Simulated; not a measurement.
# Muon sites in LiTaO3

Wanted: stable muon positions in LiTaO3, their energies and their couplings to electrons and nuclei. The muon is a hydrogen atom in the runs.

Main program and level: unnamed code; DFT, PBE, plane-wave PAW, PAW set soft_2, spin-polarised where the cell is neutral, scalar-relativistic.

### 1. Set-up

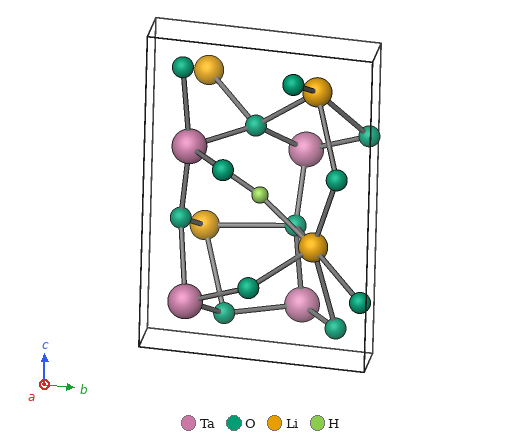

The starting structure, seen slightly off an axis (tantalum pink, oxygen teal, lithium orange, hydrogen green).

The cell holds 21 atoms: 4 Ta, 12 O, 4 Li and 1 H. Its edges and angles: a = 5.154 Å, b = 5.474 Å, c = 7.518 Å, α = 94.7°, β = 90.0°, γ = 90.0°. It derives from LiTaO3. Nearest the centre at fractional (0.457, 0.819, 0.365): H21 at 0.00 Å, O16 at 1.80 Å, Li19 at 1.81 Å, O11 at 2.06 Å, Ta3 at 2.09 Å, O6 at 2.10 Å, O14 at 2.18 Å, O8 at 2.27 Å. The cell carries charge +1.

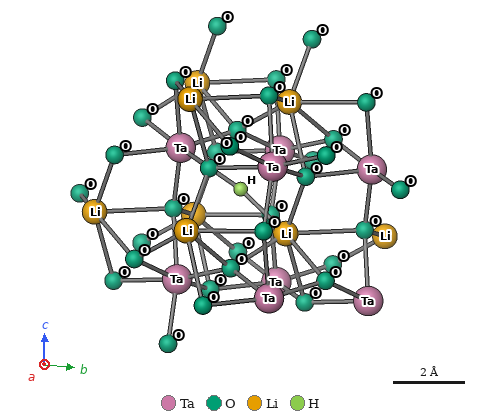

The atoms within 5 Å of the centre.

### 2. Start at (0.457, 0.819, 0.365), cell charge +1

The muon is put into a void, 1.80 Å from the nearest atom. The cell has one electron fewer, as for a bare positive muon.

Input file input.yaml:

```yaml
crystal:
  lattice:
    - [-2.577, -4.46349493, 0.0]
    - [2.577, -1.48783164, -4.59433333]
    - [5.154, -2.97566329, 4.59433333]
  atoms:
    - { symbol: Ta, position: [0.5, 0.5018, 0.9991] }
    - { symbol: Ta, position: [0.0, 0.0018, 0.4991] }
    - { symbol: Ta, position: [0.5, 0.5018, 0.4991] }
    - { symbol: Ta, position: [0.0, 0.0018, 0.9991] }
    - { symbol: O, position: [0.622215, 0.467915, 0.758515] }
    - { symbol: O, position: [0.122215, 0.967915, 0.258515] }
    - { symbol: O, position: [0.181365, 0.664335, 0.954935] }
    - { symbol: O, position: [0.681365, 0.164335, 0.454935] }
    - { symbol: O, position: [0.69642, 0.78655, 0.07715] }
    - { symbol: O, position: [0.19642, 0.28655, 0.57715] }
    - { symbol: O, position: [0.377785, 0.467915, 0.258515] }
    - { symbol: O, position: [0.877785, 0.967915, 0.758515] }
    - { symbol: O, position: [0.318635, 0.164335, 0.954935] }
    - { symbol: O, position: [0.818635, 0.664335, 0.454935] }
    - { symbol: O, position: [0.80358, 0.28655, 0.07715] }
    - { symbol: O, position: [0.30358, 0.78655, 0.57715] }
    - { symbol: Li, position: [0.5, 0.0616, 0.7192] }
    - { symbol: Li, position: [0.0, 0.5616, 0.2192] }
    - { symbol: Li, position: [0.5, 0.0616, 0.2192] }
    - { symbol: Li, position: [0.0, 0.5616, 0.7192] }
    - { symbol: H, position: [0.45678, 0.81857, 0.36536] }
total_charge: 1
kpoints:
  mp_grid: { grid: [2, 2, 2] }
scf:
  lower_state_search: "off"
  occupations: { method: fermi_dirac, width: 0.02 }
hamiltonian:
  xc: pbe
output:
  efg:
    contact_densities: true
    quadrupole_moments_barn: { Ta: 3.17, O: -0.02558, Li: -0.0401 }
  forces: true
# [... lines on directions and stored grids left out ...]
relax:
  f_tol: 0.03
  max_steps: 35
```

Command:

```console
> dft run input.yaml --threads 2 --pin off --max-ram 5120MiB --backend cpu --events-out ev --progress --plain --runs-dir out
```

Numbers of over 12 decimals in the logs are rounded to 6 here.

Output:

```text
Ta: output.efg is read without spin–orbit coupling, which moves field gradients at and beside such atoms by some per cent and up to a factor of two; PAW files take it under magnetization.noncollinear and magnetization.spin_orbit
Engine: dft, aarch64-unknown-linux-gnu
Pseudopotentials: kind: paw
Pseudopotential: Ta, paw, valence charge 13, recommended cutoff 420 eV (normal), Ta.paw
Pseudopotential: O, paw, valence charge 6, recommended cutoff 420 eV (normal), O.paw
Pseudopotential: Li, paw, valence charge 3, recommended cutoff 420 eV (normal), Li.paw
Pseudopotential: H, paw, valence charge 1, recommended cutoff 420 eV (normal), H.paw
Functional definition: PBE
  parameter kappa = 0.804
  parameter beta = 0.066725
  exchange = pbe_x(kappa = kappa, mu = beta*pi^2/3)
  correlation = pbe_c(beta = beta)
Crystal: 21 atoms, lattice volume = 211.384 Å³
Basis set: ecut = 420 eV, 4137 PW (Γ), exchange–correlation on 72×80×108 points (8 copies of the dense FFT grid, shifted against one another)
Bands: 89, of which v1, the nominal top of the filled ones, is band 68 counted from 1 (67 counted from 0)
Symmetry: 1 space group operations
Space group: P1 (ITA 1), of the structure as read, at distance tolerance 6.0e-5 Å
k-points: 8
Non-local potential: Ta, projectors of the file, l = 0: 3, l = 1: 2, l = 2: 2, l = 3: 1
Non-local potential: O, projectors of the file, l = 0: 2, l = 1: 2, l = 2: 1
Non-local potential: Li, projectors of the file, l = 0: 3, l = 1: 2, l = 2: 1
Non-local potential: H, projectors of the file, l = 0: 2, l = 1: 1
PAW form: soft (Blöchl's): semilocal exchange-correlation on the pseudo side does not see the compensation charge
PAW one-centre angular grid: Ta, 590 points (default); XC on 64 Gauss nodes
PAW one-centre angular grid: O, 110 points (default); XC on 64 Gauss nodes
PAW one-centre angular grid: Li, 110 points (default); XC on 64 Gauss nodes
PAW one-centre angular grid: H, 110 points (default); XC on 64 Gauss nodes
Initial density: superposition of atomic densities (neutral atoms scaled as one to the charged cell's electrons: chi_scale 0, normalization atom), corrected by the library's trained network
Initial wavefunctions: pseudopotential atomic-orbital guess
Functional: x = pbe(κ = 0.804, μ = 0.219515), c = pbe(β = 0.066725)
SCF iter   1: F=—  HF=-47404.462457 eV  |F-HF|=—  |Δ(HF+E_count)|=         —  Δρ=2.37e-2  dr2=1.75e0  ethr=1.77e-3  ⟨swp⟩=6.0  Hψ=2719  notcnv=0  defer=81
preconditioner: auto → Resta (q_TF=auto, 2.535 Å⁻¹)  ε∞=5.0  [insulator: Δε(μ)=2.711 eV  Ē_g=12.488 eV  σ=0.020 eV  W_gap=1.00  n_scr=54 (ndim 8)  ℏωp=25.0 eV  f_vac=0.014  D(μ)=0.00/eV (n_scr^D=0)  ε∞_Penn≈5.0]
[...]
Fermi energy:    9.589613 eV
[...]
--- Forces (eV/Å), atoms counted from 1 ---
  atom   1  Ta     0.00539700     0.00064544     0.00071529
  atom   2  Ta    -0.01645581    -0.00259672    -0.00496054
  atom   3  Ta    -0.01080279    -0.00160087    -0.00655133
  atom   4  Ta    -0.01153903    -0.00004509     0.00303243
  atom   5  O      0.00283091    -0.00009672     0.00601024
  atom   6  O      0.01302702    -0.00457452     0.00771572
  atom   7  O     -0.00146236    -0.00366303    -0.00264417
  atom   8  O      0.00651270     0.00548852     0.00899475
[...]
atom  18  Li    -0.00020973    -0.00207476    -0.00016671
  atom  19  Li    -0.00601543     0.00006012    -0.00286615
  atom  20  Li    -0.00191744    -0.00034676    -0.00252454
  atom  21  H     -0.01220373     0.00136984    -0.00959051
  max |Σ_I F_I| component: 7.29e-5 eV/Å
--- PAW observables at the nuclei: V_zz in 10²¹ V/m², potentials from the cell's mean, atoms counted from 1 ---
[...]
atom  20  Li V_zz =    +0.135809   η = 0.4376   by run symmetry: allowed   C_q = -0.1317 MHz
            electrostatic potential = -174.455881 V   contact ρ = 94.439874 e/Å³
  atom  21  H  V_zz =    +2.613039   η = 0.0579   by run symmetry: allowed
            electrostatic potential = -42.624664 V   contact ρ = 2.746778 e/Å³
--- Band table (eV; the first three rows and the last of 8) ---
  k-point 0: bands = [... 64 lower, 7.4537, 7.5440, 7.6658, 7.8091, 11.3744, 11.5811, 11.7939, 12.1241, ... 17 higher]
  k-point 1: bands = [... 64 lower, 7.4873, 7.5878, 7.6798, 7.7268, 11.3874, 12.0807, 12.1058, 12.3164, ... 17 higher]
  k-point 2: bands = [... 64 lower, 7.4625, 7.5607, 7.6263, 7.6504, 12.0086, 12.2311, 12.4012, 12.5242, ... 17 higher]
  k-point 7: bands = [... 64 lower, 7.2789, 7.4804, 7.5846, 7.6021, 11.6601, 12.0202, 12.3238, 12.3865, ... 17 higher]
--- Relaxed structure (16 steps of the walk, 15 accepted, 0 SCFs on fresh bases) ---
  F+E_penalty+E_count = -47407.11619291 eV   max|allowed force component| = 1.645e-2 eV/Å
  atoms:
    - { symbol: Ta, position: [0.492730, 0.501960, 0.992964] }
    - { symbol: Ta, position: [-0.00455845, 0.00284782, 0.495063] }
    - { symbol: Ta, position: [0.511582, 0.473052, 0.487337] }
    - { symbol: Ta, position: [0.000500624, 0.000169217, 0.998959] }
    - { symbol: O, position: [0.612119, 0.448509, 0.747533] }
    - { symbol: O, position: [0.122431, 0.958368, 0.253940] }
    - { symbol: O, position: [0.174921, 0.656644, 0.944140] }
    - { symbol: O, position: [0.660681, 0.138445, 0.435978] }
    - { symbol: O, position: [0.692827, 0.785134, 0.066853] }
    - { symbol: O, position: [0.174899, 0.300891, 0.563106] }
    - { symbol: O, position: [0.374536, 0.467709, 0.251908] }
    - { symbol: O, position: [0.890216, 0.958716, 0.748043] }
    - { symbol: O, position: [0.322871, 0.156692, 0.956308] }
    - { symbol: O, position: [0.822754, 0.652755, 0.451623] }
    - { symbol: O, position: [0.802428, 0.283657, 0.070020] }
    - { symbol: O, position: [0.346065, 0.818124, 0.560720] }
    - { symbol: Li, position: [0.520895, 0.045769, 0.756662] }
    - { symbol: Li, position: [-0.00112143, 0.561402, 0.210386] }
    - { symbol: Li, position: [0.494139, 0.062023, 0.189484] }
    - { symbol: Li, position: [-0.021705, 0.551044, 0.725654] }
    - { symbol: H, position: [0.467570, 0.923457, 0.494276] }
[key lines of the parts left out:]
SCF converged after 6 iterations
Free energy (F): -47407.116193 eV
```

It took 64 s on 2 threads of Arm Neoverse V2, shared host; peak memory 0.62 GiB; 2 min of CPU time.

The steps of the relaxation:

```tsv
step	energy less that of the first step (eV)	largest force component (eV/Å)
1	0.0000	2.6762
2	-0.9120	1.6357
3	-1.6641	2.4927
4	-2.4927	1.8854
5	-2.0895	7.7024
6	-2.7467	0.9293
7	-2.8375	0.5494
8	-2.9267	0.3872
9	-3.0233	0.3958
10	-3.1090	0.6299
11	-3.1840	0.2867
12	-3.1892	0.4679
13	-3.2051	0.0757
14	-3.2061	0.0638
15	-3.2068	0.0366
16	-3.2072	0.0165
```

Relaxation step 5 was tried and not accepted.

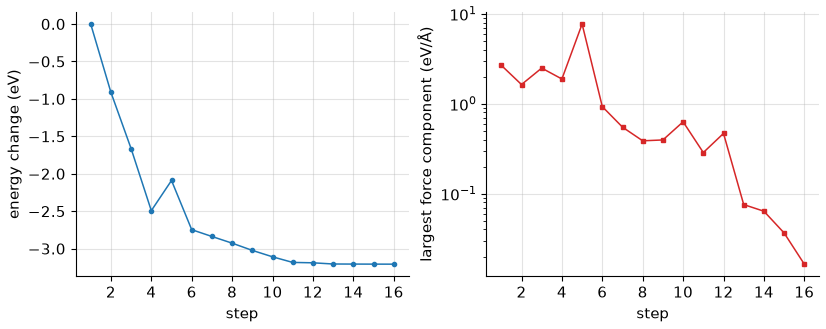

Energy and largest force along the relaxation.

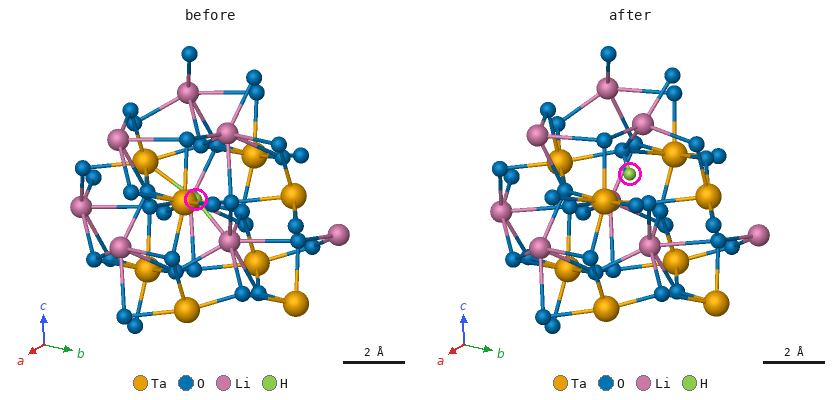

Before and after: the atoms that start within 5 Å of the centre. H21, which moves most, is ringed if it is among them.

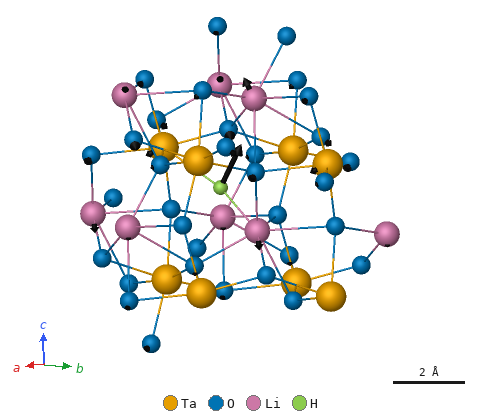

Displacements in the relaxation near the centre, exaggerated; the longest in the cell stands for 1.09 Å.

The atoms that moved most (Å):

```tsv
atom	dx	dy	dz	length
H21	0.907	-0.588	0.110	1.086
Li17	0.098	-0.181	0.245	0.320
O16	-0.113	-0.188	-0.221	0.311
Li19	-0.137	0.114	-0.138	0.226
O8	-0.111	0.187	0.032	0.220
Ta3	-0.165	0.026	0.078	0.184
O10	0.020	0.117	-0.130	0.176
O5	-0.081	0.107	0.039	0.139
```

Final coordinates:

```xyz
21
Lattice="-2.5770 -4.4635 0.0000 2.5770 -1.4878 -4.5943 5.1540 -2.9757 4.5943" Properties=species:S:1:pos:R:3 pbc="T T T"
Ta    5.1415   -5.9009    2.2558
Ta    2.5706   -1.4570    2.2614
Ta    2.4124   -4.4374    0.0656
Ta    5.1478   -2.9751    4.5888
O     3.4312   -5.6239    1.3738
O     3.4630   -2.7280   -3.2364
O     6.1075   -4.5672    1.3209
O     0.9012   -4.4523    1.3670
O     0.5824   -4.4595   -3.3000
O     3.2269   -2.9040    1.2047
O     1.5384   -3.1172   -0.9915
O     4.0319   -7.6258   -0.9679
O     4.5006   -4.5199    3.6737
O     1.8896   -5.9874   -0.9241
O    -0.9760   -4.2120   -0.9815
O     4.1065   -4.4304   -1.1826
Li    2.6754   -4.6447    3.2661
Li    2.5340   -1.4563   -1.6127
Li   -0.1370   -2.8617    0.5856
Li    5.2160   -2.8823    0.8022
H     3.7223   -4.9317   -1.9718
```

Nearest to the muon at the end: O 1.01 Å, O 1.63 Å, Li 2.05 Å, O 2.36 Å, Ta 2.47 Å, Ta 2.47 Å. The second moment of the nuclear dipoles gives a zero-field width Δ of 0.231 μs⁻¹.

### 3. Start at (0.457, 0.819, 0.365), neutral cell

The muon is put into a void, 1.80 Å from the nearest atom. The cell keeps the electron, as for muonium.

input.yaml: that of step 2 with these lines changed.

```diff
@@ -26,4 +26,5 @@
     - { symbol: Li, position: [0.0, 0.5616, 0.7192] }
-    - { symbol: H, position: [0.45678, 0.81857, 0.36536] }
-total_charge: 1
+    - { symbol: H, position: [0.45678, 0.81857, 0.36536], spin: 0.8 }
+magnetization:
+  spin_polarized: true
 kpoints:
```

Output:

```text
[...]
Crystal: 21 atoms, lattice volume = 211.384 Å³
Basis set: ecut = 420 eV, 4137 PW (Γ), exchange–correlation on 72×80×108 points (8 copies of the dense FFT grid, shifted against one another)
Bands: 90, of which v1, the nominal top of the filled ones, is band 69 counted from 1 (68 counted from 0)
Symmetry: 1 space group operations
[...]
k-points: 8
[...]
Starting moments: Σ|m| = 0.8 μB on 1 of 21 sites
[...]
SCF iter   1: F=—  HF=-47395.647350 eV  |F-HF|=—  |Δ(HF+E_count)|=         —  Δρ=3.64e-2 (↑3.64e-2 ↓3.42e-2)  dr2=8.47e0  dr2_m=4.68e-2  M=1.000 μB ∫|m|=1.003 μB  β_m=1.00  ethr=3.10e-3  ⟨swp⟩=5.9  Hψ=5609  notcnv=0  defer=49
[...]
spin=Collinear: Resta preconditioning applied to the charge; magnetization (m = ρ↑ − ρ↓) channel mixes plain (no charge-response kernel on spin).
[...]
- { symbol: Ta, position: [-0.0024459, 0.00212463, 1.000312] }
    - { symbol: O, position: [0.623935, 0.469032, 0.758081] }
    - { symbol: O, position: [0.122032, 0.965356, 0.260524] }
    - { symbol: O, position: [0.172008, 0.658942, 0.955586] }
    - { symbol: O, position: [0.680439, 0.165332, 0.454379] }
    - { symbol: O, position: [0.689438, 0.786810, 0.081340] }
    - { symbol: O, position: [0.198688, 0.287872, 0.579667] }
    - { symbol: O, position: [0.365197, 0.449145, 0.255638] }
    - { symbol: O, position: [0.867629, 0.970506, 0.760586] }
    - { symbol: O, position: [0.318029, 0.159291, 0.952142] }
    - { symbol: O, position: [0.837451, 0.653314, 0.459804] }
    - { symbol: O, position: [0.799877, 0.286397, 0.080620] }
    - { symbol: O, position: [0.299458, 0.789101, 0.595500] }
    - { symbol: Li, position: [0.497415, 0.074659, 0.715854] }
    - { symbol: Li, position: [-0.00183313, 0.564378, 0.216403] }
    - { symbol: Li, position: [0.497323, 0.084320, 0.210582] }
    - { symbol: Li, position: [-0.00042125, 0.566360, 0.715288] }
    - { symbol: H, position: [0.498566, 0.791602, 0.354383] }
[key lines of the parts left out:]
SCF converged after 6 iterations
Magnetization: 1.0000 μB (69.0000 up, 68.0000 down)
Free energy (F): -47394.521168 eV
Fermi energy:    9.871939 eV
```

It took 61 s on 2 threads; peak memory 0.7 GiB; 2 min of CPU time.

Relaxation path:

```tsv
step	energy less that of the first step (eV)	largest force component (eV/Å)
1	0.0000	1.5361
2	-0.2799	0.4128
3	-0.3316	0.3053
4	-0.3469	0.1960
5	-0.3544	0.1580
6	-0.3564	0.0893
7	-0.3570	0.0309
8	-0.3571	0.0172
```

The atoms that moved most (Å):

```tsv
atom	dx	dy	dz	length
H21	-0.234	-0.114	0.073	0.270
Li19	0.021	0.004	-0.144	0.146
O16	0.112	-0.040	0.073	0.139
O11	-0.031	0.093	0.073	0.122
O14	-0.052	-0.082	0.073	0.121
Li17	0.023	0.002	-0.075	0.079
Ta3	0.013	-0.003	-0.068	0.070
O7	0.014	0.048	0.028	0.057
```

Final coordinates:

```xyz
21
Lattice="-2.5770 -4.4635 0.0000 2.5770 -1.4878 -4.5943 5.1540 -2.9757 4.5943" Properties=species:S:1:pos:R:3 pbc="T T T"
Ta    5.1484   -5.9269    2.2658
Ta    2.6142   -1.4994    2.2782
Ta    2.5902   -4.4665   -0.0808
Ta    5.1674   -2.9688    4.5860
O     3.5080   -5.7386    1.3280
O     3.5160   -2.7562   -3.2382
O     6.1799   -4.5917    1.3629
O     1.0144   -4.6352    1.3280
O     0.6702   -4.4900   -3.2412
O     3.2174   -3.0400    1.3406
O     1.5339   -3.0590   -0.8890
O     4.1852   -7.5799   -0.9644
O     4.4983   -4.4898    3.6426
O     1.8953   -6.0782   -0.8890
O    -0.9077   -4.2363   -0.9454
O     4.3310   -4.2827   -0.8895
Li    2.6001   -4.4614    2.9459
Li    2.5745   -1.4755   -1.5987
Li    0.0210   -2.9719    0.5801
Li    5.1472   -2.9692    0.6842
H     2.5816   -4.4576   -2.0087
```

Nearest to the muon at the end: Ta 1.93 Å, Li 2.01 Å, O 2.08 Å, O 2.08 Å, O 2.09 Å, O 2.27 Å. The cell keeps 1.00 μB; muon coupling A_iso 3345 MHz.

### 4. Start at (0.453, 0.396, 0.698), cell charge +1

The muon is put 1.05 Å from its nearest atom, a rough guess at a bonding site. The cell has one electron fewer, as for a bare positive muon.

input.yaml: that of step 3 with these lines changed.

```diff
@@ -26,5 +26,4 @@
     - { symbol: Li, position: [0.0, 0.5616, 0.7192] }
-    - { symbol: H, position: [0.45678, 0.81857, 0.36536], spin: 0.8 }
-magnetization:
-  spin_polarized: true
+    - { symbol: H, position: [0.45283, 0.39621, 0.69769] }
+total_charge: 1
 kpoints:
@@ -41,3 +40,2 @@
   forces: true
-# [... lines on directions and stored grids left out ...]
 relax:
```

Output:

```text
[...]
Crystal: 21 atoms, lattice volume = 211.384 Å³
Basis set: ecut = 420 eV, 4137 PW (Γ), exchange–correlation on 72×80×108 points (8 copies of the dense FFT grid, shifted against one another)
Bands: 89, of which v1, the nominal top of the filled ones, is band 68 counted from 1 (67 counted from 0)
Symmetry: 1 space group operations
[...]
k-points: 8
[...]
SCF iter   1: F=—  HF=-47404.704166 eV  |F-HF|=—  |Δ(HF+E_count)|=         —  Δρ=1.40e-2  dr2=3.46e-1  ethr=1.77e-3  ⟨swp⟩=6.0  Hψ=2851  notcnv=0  defer=44
[...]
SCF iter   7: F=-47404.599551 eV  HF=-47404.599549 eV  |F-HF|=1.25e-6  |Δ(HF+E_count)|=   1.30e-5  Δρ=3.25e-5  dr2=2.69e-6  ethr=1.65e-8  ⟨swp⟩=4.0  Hψ=2036  notcnv=0
SCF 1 converged in 7 iterations: F = -47404.599551 eV  dr2 = 2.69e-6
[...]
- { symbol: Ta, position: [0.483513, 0.500629, 0.492083] }
    - { symbol: Ta, position: [-0.017199, 0.015280, 0.999283] }
    - { symbol: O, position: [0.643022, 0.453852, 0.758274] }
    - { symbol: O, position: [0.116260, 0.967626, 0.253193] }
    - { symbol: O, position: [0.173077, 0.674849, 0.937352] }
    - { symbol: O, position: [0.671833, 0.172965, 0.442159] }
    - { symbol: O, position: [0.687615, 0.787737, 0.073605] }
    - { symbol: O, position: [0.193624, 0.284727, 0.578772] }
    - { symbol: O, position: [0.348544, 0.480596, 0.254669] }
    - { symbol: O, position: [0.850038, 1.002979, 0.756670] }
    - { symbol: O, position: [0.308709, 0.170667, 0.952875] }
    - { symbol: O, position: [0.802358, 0.672146, 0.456202] }
    - { symbol: O, position: [0.787794, 0.294945, 0.080972] }
    - { symbol: O, position: [0.284166, 0.779869, 0.580689] }
    - { symbol: Li, position: [0.456112, 0.034041, 0.724517] }
    - { symbol: Li, position: [-0.032416, 0.574965, 0.217993] }
    - { symbol: Li, position: [0.489210, 0.059024, 0.210715] }
    - { symbol: Li, position: [0.00844214, 0.585157, 0.703175] }
    - { symbol: H, position: [0.741745, 0.295222, 0.759056] }
[key lines of the parts left out:]
SCF converged after 6 iterations
Free energy (F): -47407.311627 eV
Fermi energy:    9.682825 eV
```

Run time: 77 s. Hardware: 2 threads; peak memory 0.62 GiB.

The steps of the relaxation (22 of 24):

```tsv
step	energy less that of the first step (eV)	largest force component (eV/Å)
1	0.0000	7.2336
2	-1.6490	0.8795
3	-1.8065	0.5215
4	-1.8542	0.3220
5	-1.8959	0.2400
6	-1.9440	0.2366
8	-2.0595	0.3997
9	-2.1260	1.0981
10	-2.2519	0.4723
11	-2.3620	0.7943
12	-2.4894	0.5904
13	-2.5686	0.7523
14	-2.6128	0.6977
15	-2.6517	0.1516
16	-2.6613	0.1299
17	-2.6789	0.1423
19	-2.7038	0.1803
20	-2.7086	0.1311
21	-2.7104	0.0691
22	-2.7108	0.0821
23	-2.7119	0.0340
24	-2.7121	0.0208
```

The atoms that moved most (Å):

```tsv
atom	dx	dy	dz	length
H21	-0.689	-1.322	0.746	1.667
Li17	0.069	0.221	0.151	0.277
O12	0.152	0.077	-0.170	0.241
Li20	-0.044	-0.025	-0.182	0.189
Li18	0.112	0.128	-0.067	0.183
Ta1	0.156	0.087	0.006	0.178
O11	0.088	0.123	-0.076	0.169
O7	-0.042	0.074	-0.129	0.154
```

Nearest to the muon at the end: O 1.01 Å, O 1.69 Å, Li 2.05 Å, Li 2.17 Å, O 2.43 Å, O 2.45 Å. The second moment of the nuclear dipoles gives a zero-field width Δ of 0.249 μs⁻¹.

[end of part 1 of 2]

[Logs are printed without paths, hosts, clocks, repeated set-up lines and the standing remarks that a program may print on its own settings, such as how far it seeks lower states.]

[Hosts, paths, dates, database ids (printed as entryN), source tags and the programs' standing remarks are cut or masked in the printed files.]
